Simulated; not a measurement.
# PtSeS: absorption of a single sheet

A sheet of PtSeS, a = 3.660 Å in the plane. Its cell was built from a single layer of PtSe₂, with the Se of the upper face replaced by S. The program computed the response with PBE, from independent transitions between the bands, on a mesh of 15 × 15 × 1 k-points, with Gaussian lines of 0.08 eV full width, widened afterwards by a Gaussian of 0.20 eV. The curve is for a free sheet in a vacuum, with light falling on it at a right angle.

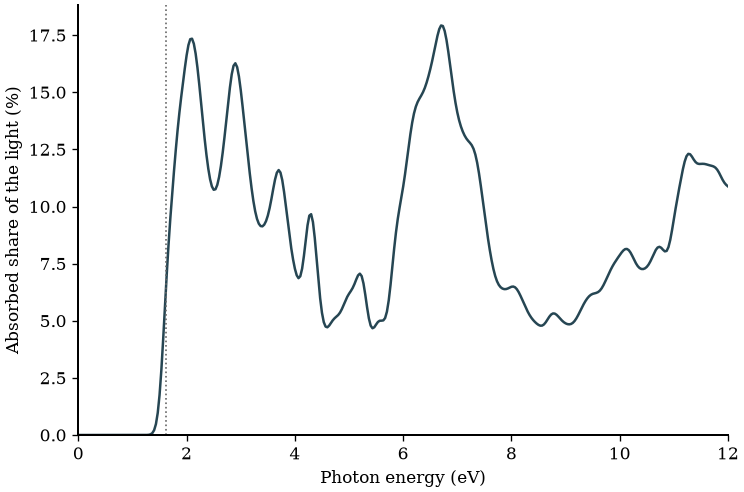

The dotted line marks the smallest vertical gap on the mesh, 1.62 eV. In the range drawn absorption is strongest at 6.7 eV, where the sheet takes up 17.9 % of the light. The first maximum lies at 2.1 eV with 17.4 %.

The attraction between electron and hole, which binds excitons especially strongly in sheets, is left out. Local fields are left out too. PBE as a rule gives too small a gap, while the missing spin–orbit coupling, sizeable for Pt, as a rule widens it. Whether the sheet is stable in this form isn't tested.

The run (SCF and optical response, PBE, PtSeS, 3 atoms, k-mesh 8×8×1, cutoff 420 eV, dense mesh 15×15×1) took 45 s on 4 threads of Intel Xeon 6975P-C (Granite Rapids), shared host.
